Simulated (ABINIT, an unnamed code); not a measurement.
## BP (F-43m): response to strain, field and displacements

Aim: elastic and dielectric response of BP (F-43m).

Calculated with ABINIT 10.8.3; DFT LDA, scalar-relativistic, plane waves, PseudoDojo norm-conserving pseudopotentials.

Experimental background.

For BP, zinc blende (metal-flux-grown single crystal, 100 K), “Thermal expansion coefficients of high thermal conducting BAs and BP materials” (2019, arxiv:1906.04101) gives, by single-crystal XRD (Mo K-alpha): lattice constant a (cubic a at 100 K) 4.5383 ± 0.0008 Å.

For BP, zinc blende (synthetic BP; powder or crystal not specified, 300 K), “Boron phosphide under pressure: in situ study by Raman scattering and X-ray diffraction” (2015, arxiv:1505.05714) gives, by Raman scattering, 514.5 nm, backscattering: Raman mode (TO at Gamma (T2), ambient spectrum) 794 cm⁻¹ [very weak band; the pressure fit in the same paper quotes about 797 cm-1].

This is a report of a sequence of runs, with most program output left out.

**1. Set-up**

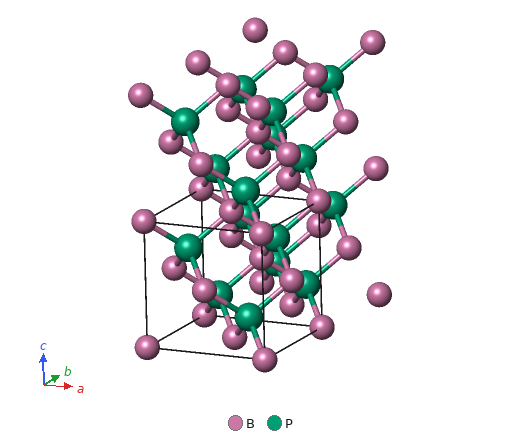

The starting structure, seen slightly off an axis (boron pink, phosphorus teal). 1×2×2 cells are drawn. This picture shows the conventional cell, with its axes. Bonds to atoms that aren't drawn are left out. Some periodic images of atoms are drawn too.

**2. A first look**

A first run with smearing and empty bands tells whether the crystal has a gap, which decides between fixed occupations and smearing later on.

The input, probe.abi:

```
# ground state
tolvrs 1.0d-08
prtden 1
prtwf 1

# basis, mesh and filling
ecut 42.0
ecutsm 3.0
ngkpt 6 6 6
nshiftk 1
shiftk 0.0 0.0 0.0
istwfk *1
occopt 7
tsmear 0.005
nband 9
nstep 100
diemac 9.0
prtebands 0
prtgsr 0
useylm 1

# cell and atoms
acell 6.063848758 6.063848758 6.063848758
rprim 
    -0.7071067812 0.0 0.7071067812
    0.0 0.7071067812 0.7071067812
    -0.7071067812 0.7071067812 0.0
ntypat 2
znucl 5 15
natom 2
typat 1 2
xred 
    0.0 0.0 0.0
    0.25 0.25 0.25
pp_dirpath "./pseudo"
pseudos "B.upf, P.upf"
```

Run with:

```console
> OMP_NUM_THREADS=1 mpirun -n 4 abinit probe.abi > probe.log
```

Hardware: 4 MPI ranks of Arm Neoverse V2, shared host.

Numbers from this step:

```
volume per atom   : 11.68 Å³
pressure          : -5.420 GPa
gap on the k-mesh : 1.315 eV
```

A gap of 1.3 eV opens on this mesh, so the crystal is taken as an insulator.

**3. Relaxation**

The harmonic expansion needs vanishing forces, and a free crystal bears no stress, so cell and atoms are brought to rest. Stress is more sensitive to the basis than forces are: the last 3 Ha under the cutoff are smoothed with ecutsm.

The input, relax.abi:

```
# relaxation
ionmov 2
optcell 2
dilatmx 1.08
ntime 40
tolmxf 1.0d-05
tolvrs 1.0d-14
prtwf 0
prtden 0
chksymtnons 0

# basis, mesh and filling
ecut 42.0
ecutsm 3.0
ngkpt 10 10 10
nshiftk 1
shiftk 0.0 0.0 0.0
istwfk *1
occopt 1
nband 4
nstep 100
diemac 9.0
prtebands 0
prtgsr 0
useylm 1

# cell and atoms
acell 6.063848758 6.063848758 6.063848758
rprim 
    -0.7071067812 0.0 0.7071067812
    0.0 0.7071067812 0.7071067812
    -0.7071067812 0.7071067812 0.0
ntypat 2
znucl 5 15
natom 2
typat 1 2
xred 
    0.0 0.0 0.0
    0.25 0.25 0.25
pp_dirpath "./pseudo"
pseudos "B.upf, P.upf"
```

Run with:

```console
> OMP_NUM_THREADS=1 mpirun -n 4 abinit relax.abi > relax.log
```

Relaxation path:

```csv
step,energy less that of the first step (eV),largest force (eV/Å),volume (Å³)
1,0.0000,0.0000,23.36
2,-0.0103,0.0000,22.97
3,-0.0138,0.0000,22.57
4,-0.0138,0.0000,22.59
```

```csv
"conventional cell, symmetrised",before,after,change
a (Å),4.538,4.487,-1.1 %
b (Å),4.538,4.487,-1.1 %
c (Å),4.538,4.487,-1.1 %
volume (Å³/atom),11.68,11.29,-3.3 %
```

Final coordinates:

```cif
data_structure
_symmetry_space_group_name_H-M 'P 1'
_symmetry_Int_Tables_number 1
_cell_length_a 3.1729
_cell_length_b 3.1729
_cell_length_c 3.1729
_cell_angle_alpha 60.000
_cell_angle_beta 60.000
_cell_angle_gamma 60.000
_cell_volume 22.59
loop_
_atom_site_label
_atom_site_type_symbol
_atom_site_fract_x
_atom_site_fract_y
_atom_site_fract_z
_atom_site_occupancy
B1 B 0.00000 0.00000 0.00000 1
P2 P 0.25000 0.25000 0.25000 1
```

Numbers from this step:

```yaml
volume_per_atom: 11.29 Å³
pressure: -0.001871 GPa
```

The volume changes by -3.3 % in this run and stands -3.3 % from the first cell.

**4. Self-consistent run for the response**

The response is built on these wavefunctions, so the potential is converged far more tightly than an energy would need. The mesh is shifted off Γ, since shifted meshes converge sums over the zone faster. ecutsm smooths the kinetic energy at the cutoff, which the strain response needs since the basis changes with the cell.

The input, gs.abi:

```
# ground state
tolvrs 1.0d-16
prtden 1
prtwf 1

# basis, mesh and filling
ecut 42.0
ecutsm 3.0
ngkpt 8 8 8
nshiftk 4
shiftk 
    0.5 0.5 0.5
    0.5 0.0 0.0
    0.0 0.5 0.0
    0.0 0.0 0.5
istwfk *1
occopt 1
nband 4
nstep 100
diemac 9.0
prtebands 0
prtgsr 0
useylm 1

# cell and atoms
acell 5.995999681 5.995999681 5.995999681
rprim 
    -0.7071067812 0.0 0.7071067812
    0.0 0.7071067812 0.7071067812
    -0.7071067812 0.7071067812 0.0
ntypat 2
znucl 5 15
natom 2
typat 1 2
xred 
    0.0 0.0 0.0
    0.25 0.25 0.25
pp_dirpath "./pseudo"
pseudos "B.upf, P.upf"
```

Run with:

```console
> OMP_NUM_THREADS=1 mpirun -n 4 abinit gs.abi > gs.log
```

Read from the output:

```yaml
pressure: -0.005166 GPa
```

The cell stands at -0.0052 GPa, close enough for phonons.

**5. Empty bands**

Empty bands on the ground state's density check that the gap assumed so far is there in this cell.

The input, gap.abi:

```
# empty bands on the ground state's density
iscf -2
getden_filepath "gso_DEN"
tolwfr 1.0d-12
nbdbuf 2
prtwf 0

# basis, mesh and filling
ecut 42.0
ecutsm 3.0
ngkpt 12 12 12
nshiftk 1
shiftk 0.0 0.0 0.0
istwfk *1
occopt 1
nband 8
nstep 100
diemac 9.0
prtebands 0
prtgsr 0
useylm 1

# cell and atoms
acell 5.995999681 5.995999681 5.995999681
rprim 
    -0.7071067812 0.0 0.7071067812
    0.0 0.7071067812 0.7071067812
    -0.7071067812 0.7071067812 0.0
ntypat 2
znucl 5 15
natom 2
typat 1 2
xred 
    0.0 0.0 0.0
    0.25 0.25 0.25
pp_dirpath "./pseudo"
pseudos "B.upf, P.upf"
```

Run with:

```console
> OMP_NUM_THREADS=1 mpirun -n 4 abinit gap.abi > gap.log
```

This step gave:

```yaml
gap_on_the_k_mesh: 1.158 eV
```

In this cell the gap on the mesh is 1.2 eV, indirect (smallest direct 3.4 eV), so fixed occupations hold.

**6. Linear response at Γ**

The derivative of the wavefunctions by k comes first, since the response to a field is built on it; then the field and the displacements that symmetry doesn't supply are solved at q = 0. Strain perturbations add the elastic and piezoelectric tensors.

It reads the wavefunctions written in step 4.

The input, dfpt_gamma.abi:

```
ndtset 2

# common to the responses
getwfk_filepath "gso_WFK"
kptopt 2
nqpt 1
qpt 0.0 0.0 0.0
asr 0
chneut 0

# d/dk
rfelfd1 2
rfdir1 1 1 1
iscf1 -3
tolwfr1 1.0d-20

# displacements, field, strain
rfphon2 1
rfatpol2 1 2
rfdir2 1 1 1
rfelfd2 3
getddk2 1
rfstrs2 3
tolvrs2 1.0d-10
prtwf2 0

# basis, mesh and filling
ecut 42.0
ecutsm 3.0
ngkpt 8 8 8
nshiftk 4
shiftk 
    0.5 0.5 0.5
    0.5 0.0 0.0
    0.0 0.5 0.0
    0.0 0.0 0.5
istwfk *1
occopt 1
nband 4
nstep 100
diemac 9.0
prtebands 0
prtgsr 0
useylm 1

# cell and atoms
acell 5.995999681 5.995999681 5.995999681
rprim 
    -0.7071067812 0.0 0.7071067812
    0.0 0.7071067812 0.7071067812
    -0.7071067812 0.7071067812 0.0
ntypat 2
znucl 5 15
natom 2
typat 1 2
xred 
    0.0 0.0 0.0
    0.25 0.25 0.25
pp_dirpath "./pseudo"
pseudos "B.upf, P.upf"
```

Run with:

```console
> OMP_NUM_THREADS=1 mpirun -n 4 abinit dfpt_gamma.abi > dfpt_gamma.log
```

Numbers from this step:

* miss of the charge sum rule: 1.31e-4 e
* largest acoustic frequency at the zone centre before the sum rule: 0.19 cm⁻¹
* highest optical zone-centre mode (no LO-TO term): 821.1 cm⁻¹
* lowest optical zone-centre mode: 821.1 cm⁻¹
* mean high-frequency dielectric constant: 9.135
* largest Born charge in size (third of the trace): 0.6433 e

Born charge (rows field, columns displacement), before the sum rule (e), principal values of the symmetric part by kind of site:

```csv
atom,atoms with these values,low,middle,high,mean
B1,1,-0.6431,-0.6431,-0.6431,-0.6431
P2,1,0.6433,0.6433,0.6433,0.6433
```

In full for B1:

```
-0.6431  0.0000  0.0000
 0.0000 -0.6431  0.0000
 0.0000  0.0000 -0.6431
```

High-frequency dielectric tensor:

```
9.14 0.00 0.00
0.00 9.14 0.00
0.00 0.00 9.14
```

The acoustic modes at Γ come out as far as 0.2 cm⁻¹ from zero, where they should vanish, a small numerical error; the Born charges miss their sum rule by 1.3e-4 e, which is good.

**7. Zone-centre analysis**

anaddb reads the merged derivatives, imposes the acoustic sum rule and charge neutrality, and adds the LO-TO term along chosen directions. Relaxed-ion constants follow from the clamped ones, the internal strain and the force constants.

The input, anaddb.abi:

```
ddb_filepath "gamma_DDB"
output_file "anaddb.abo"
outdata_prefix "anaddb"
asr 1
chneut 1
enunit 2
eivec 1
nph1l 1
qph1l 0.0 0.0 0.0 1.0
dieflag 3
nph2l 3
qph2l 
    1.0 0.0 0.0 0.0
    0.0 0.0 1.0 0.0
    1.0 1.0 1.0 0.0
elaflag 3
instrflag 1
piezoflag 3
```

The input, mrgddb.in:

```
gamma_DDB
merged
2
dfpt_gammao_DS2_DDB
gso_DDB
```

Run with:

```console
> mrgddb < mrgddb.in > mrgddb.log
> OMP_NUM_THREADS=1 anaddb anaddb.abi > anaddb.log
```

This step gave:

| Property | Result |
| --- | --- |
| mean static dielectric constant | 9.302 |
| highest mode moved by the LO-TO term | 828.5 cm⁻¹ |

No LO-TO term; unit eigenvectors of the mass-weighted matrix, from anaddb's displacements. Modes at Γ, with each element's share of the kinetic energy:

```csv
mode,frequency (cm⁻¹),symmetry,B %,P %
1,0.0,acoustic,26,74
2,0.0,acoustic,26,74
3,0.0,acoustic,26,74
4,821.1,T2,74,26
5,821.1,T2,74,26
6,821.1,T2,74,26
```

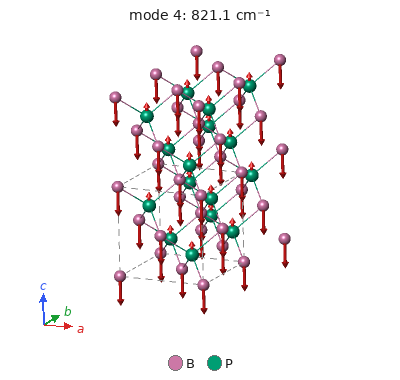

Displacement patterns of mode 4 at Γ; arrows are exaggerated. Bonds to atoms that aren't drawn are left out. 1×2×2 conventional cells are drawn. Some periodic images of atoms are drawn too.

Trace of the oscillator strength, degenerate modes summed. Infrared lines, with heights relative to the strongest:

```csv
position (cm⁻¹),lines merged,"IR intensity, relative"
821,3,100
```

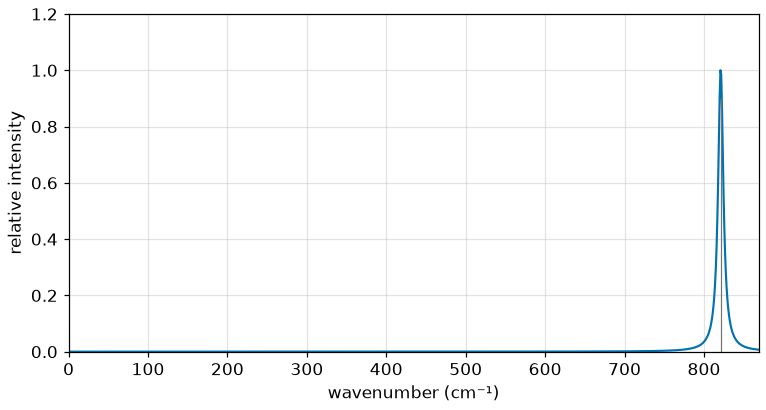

The infrared spectrum, broadened with Lorentzians of width 8 cm⁻¹; bars mark the lines.

Static dielectric tensor (ions relaxed, fixed cell):

```
9.30 0.00 0.00
0.00 9.30 0.00
0.00 0.00 9.30
```

C, clamped ions (GPa):

```
358.5  82.8  82.8   0.0   0.0   0.0
 82.8 358.5  82.8   0.0   0.0   0.0
 82.8  82.8 358.5   0.0   0.0   0.0
  0.0   0.0   0.0 219.2   0.0   0.0
  0.0   0.0   0.0   0.0 219.2   0.0
  0.0   0.0   0.0   0.0   0.0 219.2
```

C, relaxed ions (GPa):

```
358.5  82.8  82.8   0.0   0.0   0.0
 82.8 358.5  82.8   0.0   0.0   0.0
 82.8  82.8 358.5   0.0   0.0   0.0
  0.0   0.0   0.0 195.5   0.0   0.0
  0.0   0.0   0.0   0.0 195.5   0.0
  0.0   0.0   0.0   0.0   0.0 195.5
```

Piezoelectric e, clamped ions (C/m²). Tensor:

```csv
field along,xx,yy,zz,yz,xz,xy
x,0,0,0,-0.0764,0,0
y,0,0,0,0,-0.0764,0
z,0,0,0,0,0,-0.0764
```

Piezoelectric e, relaxed ions (C/m²). Tensor:

```csv
field along,xx,yy,zz,yz,xz,xy
x,0,0,0,0.1106,0,0
y,0,0,0,0,0.1106,0
z,0,0,0,0,0,0.1106
```

The rule moves no optical mode by more than 0.1 cm⁻¹.

**8. Sum rules set otherwise (asr 0)**

Without the rule the raw error of the acoustic modes shows.

anaddb.abi: that of step 7 with these lines changed.

```diff
@@ -3,4 +3,4 @@
 outdata_prefix "anaddb"
-asr 1
-chneut 1
+asr 0
+chneut 0
 enunit 2
```

mrgddb.in is that of step 7.

Zone-centre frequencies as printed; negative means imaginary. Modes:

```csv
mode,frequency (cm⁻¹)
1,0.19
2,0.19
3,0.19
4,821.1
5,821.1
6,821.1
```

**9. Finite strains in the unnamed code**

Finite strains of the cell give the same constants by another road.

This step: DFT LDA, scalar-relativistic, plane waves, PseudoDojo norm-conserving pseudopotentials (unnamed code).

The input, input.yaml:

```yaml
crystal:
  lattice:
    - [-2.2436119071, 0.0, 2.2436119071]
    - [0.0, 2.2436119071, 2.2436119071]
    - [-2.2436119071, 2.2436119071, 0.0]
  atoms:
    - { symbol: B, position: [0.0, 0.0, 0.0] }
    - { symbol: P, position: [0.25, 0.25, 0.25] }
kpoints:
  mp_grid: { grid: [12, 12, 12] }
hamiltonian:
  xc: lda
  pseudopotentials: { kind: nc, accuracy: standard }
scf:
  occupations: { method: fixed }
output:
  forces: true
  stress: true
  eigenvalues: true
basis:
  ecutwfc: 1142.878
elastic:
  mode: relaxed_ion
```

Run with:

```console
> dft run input.yaml --threads 4 --pin off --max-ram 8192MiB --backend cpu --events-out ev --progress --plain --runs-dir out
```

The job ended after 50 s (4 threads; peak memory 0.56 GiB).

Numbers from this step:

```
pressure          : -0.005368 GPa
gap on the k-mesh : 1.157 eV
```

The Voigt bulk modulus by finite strains is 174.7 GPa.

**10. Side by side**

The two runs side by side. Further quantities:

```csv
quantity,ABINIT,unnamed code
C11 (GPa),358.5,358.5
C12 (GPa),82.85,82.85
C13 (GPa),82.85,82.85
C22 (GPa),358.5,358.5
C23 (GPa),82.85,82.85
C33 (GPa),358.5,358.5
C44 (GPa),195.5,195.5
C55 (GPa),195.5,195.5
C66 (GPa),195.5,195.5
```

**11. What came out**

| Item | Value |
| --- | --- |
| space group after relaxation | F-43m |
| volume per atom | 11.3 Å³ |
| highest optical zone-centre mode (no LO-TO term) | 821.1 cm⁻¹ |
| highest mode moved by the LO-TO term | 828.5 cm⁻¹ |
| mean high-frequency dielectric constant | 9.14 |
| largest Born charge in size (third of the trace) | 0.643 e |
| mean static dielectric constant | 9.30 |
| C11, C33, C44, C12 (relaxed ions) | 358.5, 358.5, 195.5, 82.85 GPa |
| imaginary optical modes at the zone centre (no q mesh in this session) | none |

In words: BP (F-43m) has a bulk modulus of 174.7 GPa (Voigt mean, relaxed ions). Its largest piezoelectric constant is 0.11 C/m² in size. At the LDA level the optical modes of BP (F-43m) at the zone centre (no LO-TO term) lie at 821 cm⁻¹. Along the directions run, the highest mode that the macroscopic field moves lies at 829 cm⁻¹. Lattice motion raises the mean dielectric constant from 9.135 to 9.302. Letting the ions relax under strain lowers the stiffness by up to 24 GPa. Strain response and finite strains agree within 0.0 % of the largest constant. The Lyddane-Sachs-Teller relation holds: (ωLO/ωTO)² is 1.02 and ε₀/ε∞ is 1.02. These are harmonic frequencies at zero temperature: anharmonic shifts and linewidths and thermal expansion are left out.

Calculation against experiment:

| quantity | measured | LDA PseudoDojo norm-conserving, ABINIT |
| --- | --- | --- |
| lattice constant a (Å) | 4.5383 | 4.487 (-1.1 %) |
| Raman mode, TO at Gamma (T2), ambient … (cm⁻¹) | 794 | 821 (+3.4 %) |

Measured values from arxiv:1906.04101 (2019) and arxiv:1505.05714 (2015).

Verdict: The lattice constant a is off by -1.1 %: fair agreement. The Raman mode is off by +3.4 %: fair agreement. The grades are ours: good and fair within 0.7 and 1.5 % for the lattice constant a and 3 and 7 % for the Raman mode. Zero-point motion and thermal expansion (measured at up to 300 K) are not in the computed lattice constants and Raman mode.

[Host names and launcher messages were left out of these logs when they were recorded.]

[Logs are printed without paths, hosts, clocks, repeated set-up lines and the standing remarks that a program may print on its own settings, such as how far it seeks lower states.]

[Hosts, paths, dates, database ids (printed as entryN), source tags and the programs' standing remarks are cut or masked in the printed files.]
